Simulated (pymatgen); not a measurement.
# X-ray and neutron powder patterns of KNiAsO₄

KNiAsO₄ in the trigonal space group R3̄; a = 5.061 Å and c = 28.960 Å (computed by DFT). Both patterns were computed from this one structure by kinematic theory, for Cu Kα₁ radiation (1.5406 Å) and neutrons of 2.0775 Å (nuclear scattering alone). The axis d doesn’t depend on the wavelength, so lines of the same planes stand at the same place.

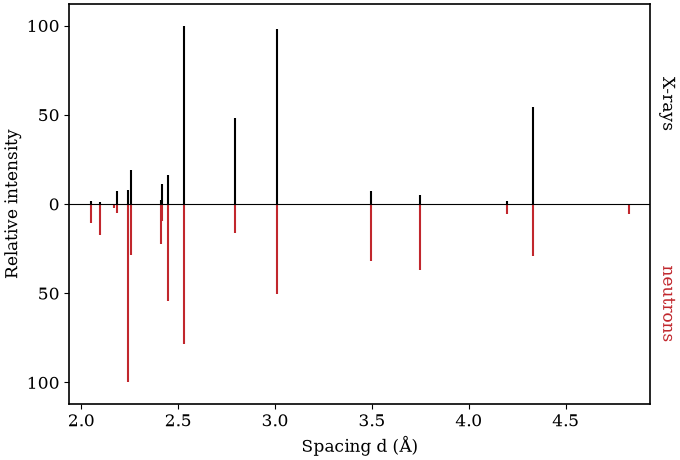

In the range that both cover, (110) (d = 2.531 Å) is the strongest line with X-rays and (116) (d = 2.241 Å) with neutrons. (116) goes from 8 % with X-rays to 100 % with neutrons. (107) goes from 98 % with X-rays to 50 % with neutrons. X-rays scatter from electrons, so As with 33 of them outweighs O with 8, and the atoms' scattering falls off towards small d. Neutrons scatter from nuclei, without such a fall-off, and with scattering lengths that have nothing to do with the number of electrons: 6.6 fm for As, 10.3 fm for Ni, 3.7 fm for K and 5.8 fm for O. Both patterns are scaled to their strongest line in the range shown; lines under about 0.5 % are missing. The structure is taken as given: this run doesn't tell whether it is the form that the compound takes at room conditions.

What the underlying runs cost (pymatgen, KNiAsO4), all on 1 thread of Arm Neoverse V2, shared host:

| run | wall time |
| --- | --- |
| X-ray powder pattern | 1.2 s |
| neutron powder pattern | 1.2 s |
